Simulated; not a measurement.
# GeH₄O (singlet): PBE0, B3LYP over a scan of the distance Ge1–O2, cc-pVDZ

How well do these functionals follow the top wave-function level for GeH₄O (singlet) over a scan of the distance Ge1–O2?

Program: an electronic-structure code, Gaussian basis. Level of theory: cc-pVDZ, all electrons in the functionals. These are calculated values, not measurements.

To be run: PBE0, B3LYP, at 1.402 Å; 1.601 Å; 1.783 Å; 1.982 Å; 2.188 Å; 2.411 Å; 2.823 Å; 3.232 Å; 3.939 Å; 4.897 Å; 6.100 Å.

22 further runs of the same task are left out: 1 for a known fault of the program, 2 for a mislabelled method, 13 that didn't finish, 6 set aside as unsound or not needed.

## 1. The geometry

The geometry derives from a PBE0/def2-TZVP stationary point (not a proven minimum). One bond is set to the value named and the two fragments are kept rigid. No spin-orbit coupling is included. The filled d shell of Ge may be among the frozen orbitals whatever the setting's name suggests; the logs give the count.

6 atoms, charge 0, spin multiplicity 1.

Atoms are counted from 1 here; the program's logs count them from 0.

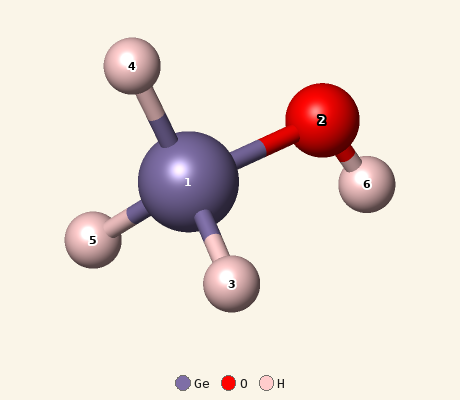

The structure; germanium purple, oxygen red, hydrogen pink; atoms are numbered from 1 in the order of the file.

No dispersion term is added. B3LYP takes the VWN-RPA correlation.

The geometry shown and the zero of energy belong to the point 1.783 Å. The yardstick, RCCSDT(Q), and other wave-function levels (R restricted, U unrestricted, valence and pair active spaces) come from earlier runs.

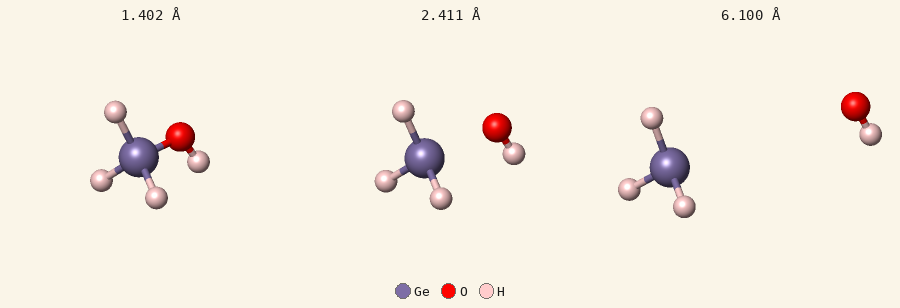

Three points of the scan; sticks are drawn by distance.

## 2. PBE0, 1.402 Å

The input, in.yaml:

```yaml
crystal:
  periodic: [false, false, false]
  atoms:
    - {symbol: Ge, position_ang: [0.000000, -0.007087, 0.245836]}
    - {symbol: O, position_ang: [0.000000, 0.084909, -1.153142]}
    - {symbol: H, position_ang: [1.259685, -0.755554, 0.723259]}
    - {symbol: H, position_ang: [0.000000, 1.448272, 0.720710]}
    - {symbol: H, position_ang: [-1.259685, -0.755554, 0.723259]}
    - {symbol: H, position_ang: [0.000000, -0.774206, -1.579849]}
basis:
  gaussian: {orbitals: cc-pVDZ}
hamiltonian: {xc: {name: PBE0}}
output: {forces: true, orbitals: {seedname: orbitals}}
```

On the command line:

```sh
$ dft run in.yaml --threads 1 --pin off --events-out ev --progress --plain --max-ram 2393MiB
```

The program printed, cut to the lines that bear on the results:

```text
Functional definition: PBE0
  name "PBE0"
  cite "Adamo & Barone, J. Chem. Phys. 110, 6158 (1999) doi:10.1063/1.478522"
  cite "Perdew, Burke & Ernzerhof, Phys. Rev. Lett. 77, 3865 (1996) doi:10.1103/PhysRevLett.77.3865"
  parent pbe
[...]
631 factors; integrals over basis functions are off by at most 1.3e-3 eV
[...]
mean field -58616.07729774 eV, -2154.1011092878 hartree, gradient 2.5e-5 eV, S^2 0.000000; 0 other end points of the search recorded, 0 dependent functions left out
[...]
reference -58616.07732087 eV, -2154.1011101377 hartree; 22, 22 occupied and 39, 39 virtual orbitals, 631 factors
Total energy: -58616.07732087 eV, -2154.1011101377 hartree
Atom 0 at     0.000000    -0.007087     0.245836 Å, force    -0.000000    -0.974050    28.742157 eV/Å
Atom 1 at     0.000000     0.084909    -1.153142 Å, force    -0.000000     0.865755   -29.079069 eV/Å
Atom 2 at     1.259685    -0.755554     0.723259 Å, force     0.231438    -0.185353     0.450990 eV/Å
Atom 3 at     0.000000     1.448272     0.720710 Å, force    -0.000000     0.194610     0.495771 eV/Å
Atom 4 at    -1.259685    -0.755554     0.723259 Å, force    -0.231438    -0.185353     0.450990 eV/Å
Atom 5 at     0.000000    -0.774206    -1.579849 Å, force    -0.000000     0.284390    -1.060840 eV/Å
Dipole moment:     0.000000    -0.272959    -0.216480 e Å
```

It took 2.5 s on 1 thread of Arm Neoverse V1, shared host.

## 3. PBE0, 1.601 Å

The input, in.yaml:

```yaml
crystal:
  periodic: [false, false, false]
  atoms:
    - {symbol: Ge, position_ang: [0.000000, -0.009483, 0.282279]}
    - {symbol: O, position_ang: [0.000000, 0.095570, -1.315271]}
    - {symbol: H, position_ang: [1.259685, -0.757950, 0.759701]}
    - {symbol: H, position_ang: [0.000000, 1.445876, 0.757153]}
    - {symbol: H, position_ang: [-1.259685, -0.757950, 0.759701]}
    - {symbol: H, position_ang: [0.000000, -0.763545, -1.741978]}
basis:
  gaussian: {orbitals: cc-pVDZ}
hamiltonian: {xc: {name: PBE0}}
output: {forces: true, orbitals: {seedname: orbitals}}
```

Same command.

The program printed, cut to the lines that bear on the results:

```text
Functional definition: PBE0
  name "PBE0"
  cite "Adamo & Barone, J. Chem. Phys. 110, 6158 (1999) doi:10.1063/1.478522"
  cite "Perdew, Burke & Ernzerhof, Phys. Rev. Lett. 77, 3865 (1996) doi:10.1103/PhysRevLett.77.3865"
  parent pbe
[...]
629 factors; integrals over basis functions are off by at most 1.4e-3 eV
[...]
Atom 2 at     1.259685    -0.757950     0.759701 Å, force     0.115280    -0.083045     0.221412 eV/Å
Atom 3 at     0.000000     1.445876     0.757153 Å, force     0.000000     0.093308     0.207552 eV/Å
Atom 4 at    -1.259685    -0.757950     0.759701 Å, force    -0.115280    -0.083045     0.221412 eV/Å
Atom 5 at     0.000000    -0.763545    -1.741978 Å, force    -0.000000    -0.018013    -0.440855 eV/Å
Dipole moment:     0.000000    -0.276330    -0.037926 e Å
```

It took 2.1 s on 1 thread of Arm Neoverse V1, shared host.

Orbitals, density, ELF and potential are computed afterwards from the orbital file.

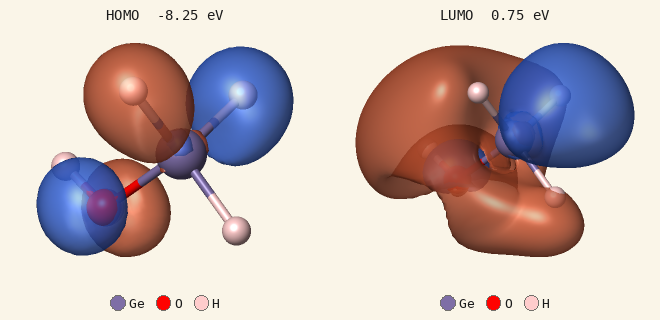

PBE0/cc-pVDZ orbitals near the gap, drawn at the value that encloses 70 % of each; the two colours are the two signs.

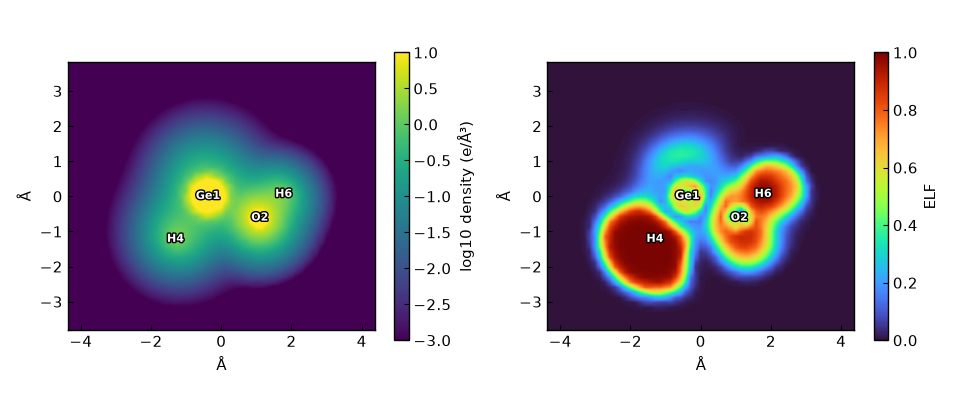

Density (left) and ELF (right) in a plane through or near 4 of the atoms.

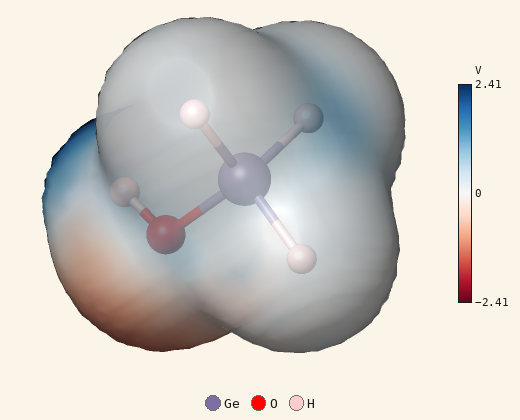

Electrostatic potential on the surface of density 0.002 e/bohr³; red is low, blue high. It runs from -1.29 V near O2 to 2.41 V near H6.

## 4. PBE0, 1.783 Å

The input, in.yaml:

```yaml
crystal:
  periodic: [false, false, false]
  atoms:
    - {symbol: Ge, position_ang: [0.000000, -0.011677, 0.315636]}
    - {symbol: O, position_ang: [0.000000, 0.105329, -1.463675]}
    - {symbol: H, position_ang: [1.259685, -0.760144, 0.793059]}
    - {symbol: H, position_ang: [0.000000, 1.443682, 0.790510]}
    - {symbol: H, position_ang: [-1.259685, -0.760144, 0.793059]}
    - {symbol: H, position_ang: [0.000000, -0.753786, -1.890382]}
basis:
  gaussian: {orbitals: cc-pVDZ}
hamiltonian: {xc: {name: PBE0}}
output: {orbitals: {seedname: orbitals}}
```

Launched as before.

The program printed, cut to the lines that bear on the results:

```text
Functional definition: PBE0
  name "PBE0"
  cite "Adamo & Barone, J. Chem. Phys. 110, 6158 (1999) doi:10.1063/1.478522"
  cite "Perdew, Burke & Ernzerhof, Phys. Rev. Lett. 77, 3865 (1996) doi:10.1103/PhysRevLett.77.3865"
  parent pbe
[...]
626 factors; integrals over basis functions are off by at most 1.4e-3 eV
[...]
mean field -58620.28578924 eV, -2154.2557684978 hartree, gradient 4.0e-5 eV, S^2 0.000000; 0 other end points of the search recorded, 0 dependent functions left out
reference -58620.28581231 eV, -2154.2557693455 hartree; 22, 22 occupied and 39, 39 virtual orbitals, 626 factors
Total energy: -58620.28581231 eV, -2154.2557693455 hartree
```

Wall time 1.6 s (1 thread of Arm Neoverse V1, shared host).

The fields below are evaluated on a grid from the run's orbitals.

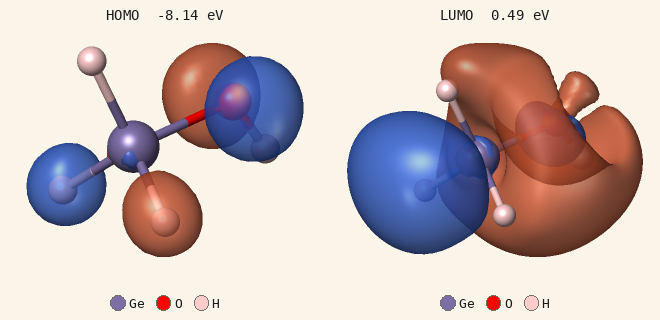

PBE0/cc-pVDZ orbitals near the gap, drawn at the value that encloses 70 % of each; the two colours are the two signs.

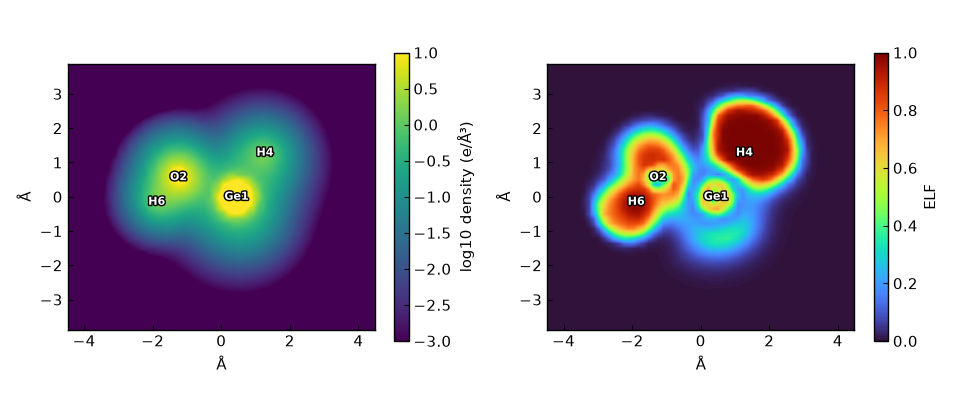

Density (left) and ELF (right) in a plane through or near 4 of the atoms.

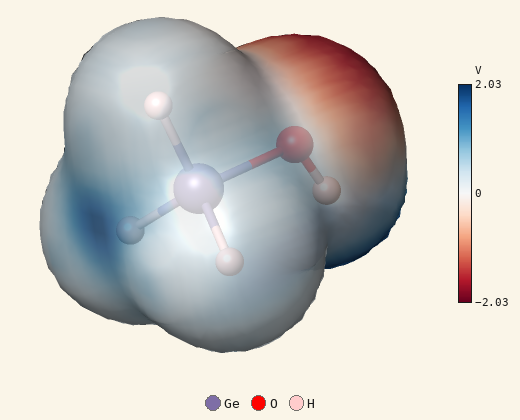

Electrostatic potential on the surface of density 0.002 e/bohr³; red is low, blue high. It runs from -1.57 V near O2 to 2.03 V near H6.

## 5. PBE0, 1.982 Å

The input, in.yaml:

```yaml
crystal:
  periodic: [false, false, false]
  atoms:
    - {symbol: Ge, position_ang: [0.000000, -0.014072, 0.352050]}
    - {symbol: O, position_ang: [0.000000, 0.115982, -1.625678]}
    - {symbol: H, position_ang: [1.259685, -0.762538, 0.829473]}
    - {symbol: H, position_ang: [0.000000, 1.441287, 0.826924]}
    - {symbol: H, position_ang: [-1.259685, -0.762539, 0.829473]}
    - {symbol: H, position_ang: [0.000000, -0.743133, -2.052385]}
basis:
  gaussian: {orbitals: cc-pVDZ}
hamiltonian: {xc: {name: PBE0}}
output: {forces: true, orbitals: {seedname: orbitals}}
```

Same command.

The program printed, cut to the lines that bear on the results:

```text
Functional definition: PBE0
  name "PBE0"
  cite "Adamo & Barone, J. Chem. Phys. 110, 6158 (1999) doi:10.1063/1.478522"
  cite "Perdew, Burke & Ernzerhof, Phys. Rev. Lett. 77, 3865 (1996) doi:10.1103/PhysRevLett.77.3865"
  parent pbe
[...]
626 factors; integrals over basis functions are off by at most 1.4e-3 eV
[...]
Atom 2 at     1.259685    -0.762538     0.829473 Å, force     0.031190     0.007344    -0.054332 eV/Å
Atom 3 at     0.000000     1.441287     0.826924 Å, force    -0.000000     0.058788    -0.124167 eV/Å
Atom 4 at    -1.259685    -0.762539     0.829473 Å, force    -0.031190     0.007344    -0.054332 eV/Å
Atom 5 at     0.000000    -0.743133    -2.052385 Å, force     0.000000    -0.506494     0.163309 eV/Å
Dipole moment:     0.000000    -0.277244     0.268530 e Å
```

Run time: 2.2 s. Hardware: 1 thread of Arm Neoverse V1, shared host.

From 1.783 Å: +0.325 eV.

## 6. PBE0, 2.188 Å

The input, in.yaml:

```yaml
crystal:
  periodic: [false, false, false]
  atoms:
    - {symbol: Ge, position_ang: [0.000000, -0.016552, 0.389775]}
    - {symbol: O, position_ang: [0.000000, 0.127019, -1.793510]}
    - {symbol: H, position_ang: [1.259685, -0.765019, 0.867197]}
    - {symbol: H, position_ang: [0.000000, 1.438807, 0.864649]}
    - {symbol: H, position_ang: [-1.259685, -0.765019, 0.867197]}
    - {symbol: H, position_ang: [0.000000, -0.732096, -2.220217]}
basis:
  gaussian: {orbitals: cc-pVDZ}
hamiltonian: {xc: {name: PBE0}}
output: {forces: true, orbitals: {seedname: orbitals}}
```

The command is unchanged.

The program printed, cut to the lines that bear on the results:

```text
Functional definition: PBE0
  name "PBE0"
  cite "Adamo & Barone, J. Chem. Phys. 110, 6158 (1999) doi:10.1063/1.478522"
  cite "Perdew, Burke & Ernzerhof, Phys. Rev. Lett. 77, 3865 (1996) doi:10.1103/PhysRevLett.77.3865"
  parent pbe
[...]
626 factors; integrals over basis functions are off by at most 1.5e-3 eV
[...]
Atom 2 at     1.259685    -0.765019     0.867197 Å, force     0.022401     0.024784    -0.146231 eV/Å
Atom 3 at     0.000000     1.438807     0.864649 Å, force     0.000000     0.075795    -0.216614 eV/Å
Atom 4 at    -1.259685    -0.765019     0.867197 Å, force    -0.022401     0.024784    -0.146231 eV/Å
Atom 5 at     0.000000    -0.732096    -2.220217 Å, force    -0.000000    -0.695028     0.292911 eV/Å
Dipole moment:    -0.000000    -0.276787     0.400548 e Å
```

Run time: 2 s. Hardware: 1 thread of Arm Neoverse V1, shared host.

From 1.783 Å: +1.085 eV.

## 7. PBE0, 2.411 Å

The input, in.yaml:

```yaml
crystal:
  periodic: [false, false, false]
  atoms:
    - {symbol: Ge, position_ang: [0.000000, -0.019238, 0.430612]}
    - {symbol: O, position_ang: [0.000000, 0.138966, -1.975192]}
    - {symbol: H, position_ang: [1.259685, -0.767705, 0.908035]}
    - {symbol: H, position_ang: [0.000000, 1.436121, 0.905486]}
    - {symbol: H, position_ang: [-1.259685, -0.767705, 0.908035]}
    - {symbol: H, position_ang: [0.000000, -0.720149, -2.401899]}
basis:
  gaussian: {orbitals: cc-pVDZ}
magnetization: {spin_polarized: true, initial_magnetization: 0}
hamiltonian: {xc: {name: PBE0}}
output: {forces: true, orbitals: {seedname: orbitals}}
```

Launched as before.

The program printed, cut to the lines that bear on the results:

```text
Functional definition: PBE0
  name "PBE0"
  cite "Adamo & Barone, J. Chem. Phys. 110, 6158 (1999) doi:10.1063/1.478522"
  cite "Perdew, Burke & Ernzerhof, Phys. Rev. Lett. 77, 3865 (1996) doi:10.1103/PhysRevLett.77.3865"
  parent pbe
[...]
627 factors; integrals over basis functions are off by at most 1.5e-3 eV
[...]
Atom 2 at     1.259685    -0.767705     0.908035 Å, force     0.025492     0.030864    -0.216515 eV/Å
Atom 3 at     0.000000     1.436121     0.905486 Å, force     0.000000     0.100534    -0.272050 eV/Å
Atom 4 at    -1.259685    -0.767705     0.908035 Å, force    -0.025492     0.030864    -0.216514 eV/Å
Atom 5 at     0.000000    -0.720149    -2.401899 Å, force    -0.000000    -0.830202     0.334959 eV/Å
Dipole moment:    -0.000000    -0.277548     0.513542 e Å
```

It took 4.5 s on 1 thread of Arm Neoverse V1, shared host.

From the report: ⟨S²⟩ of the determinant 0.000 (pure singlet: 0.00).

From 1.783 Å: +1.993 eV.

(Part 1 of 3 ends here.)
